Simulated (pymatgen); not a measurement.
# Cr₂N: powder lines when the lattice is scaled

Cr₂N, trigonal, space group P3̄1m (No. 162), a = 4.811 Å and c = 4.477 Å. Kinematic patterns for X-rays of 0.4592 Å, computed for this cell and for copies with all axes scaled by −2.0 % and −1.0 %.

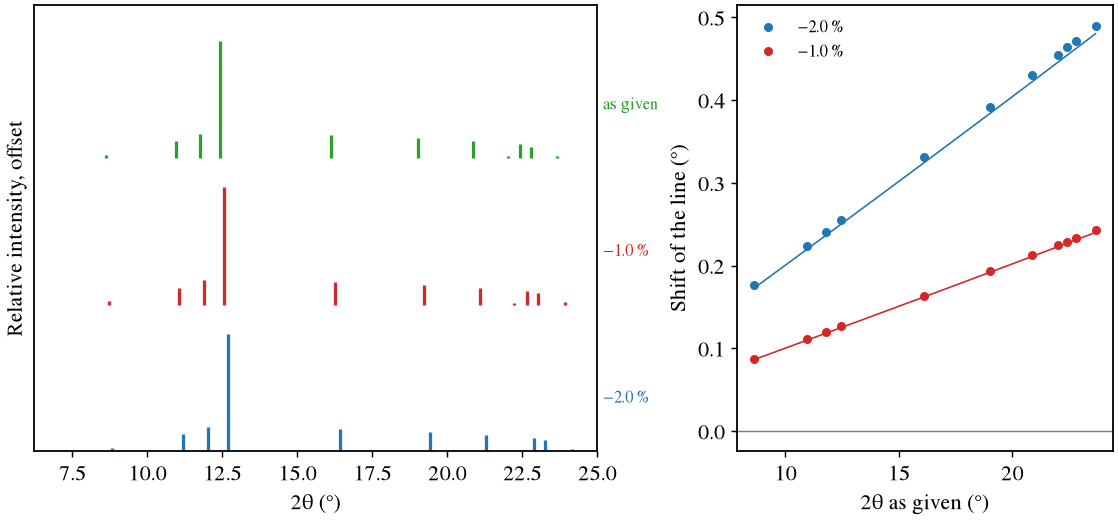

When every axis shrinks by 2.0 %, (101) at 8.63° moves by 0.18° and (004) at 23.67° by 0.49°. Differentiating Bragg's law gives Δ(2θ) = −2 tan θ · Δd/d (the curves on the right), so the same strain shifts lines at high angles most. That's why lattice constants are best taken from them.

Measured cost of the runs behind these results (pymatgen, X-ray powder pattern, Cr2N): 3 runs, 1.2 s each, on 1 thread of Arm Neoverse V2, shared host.
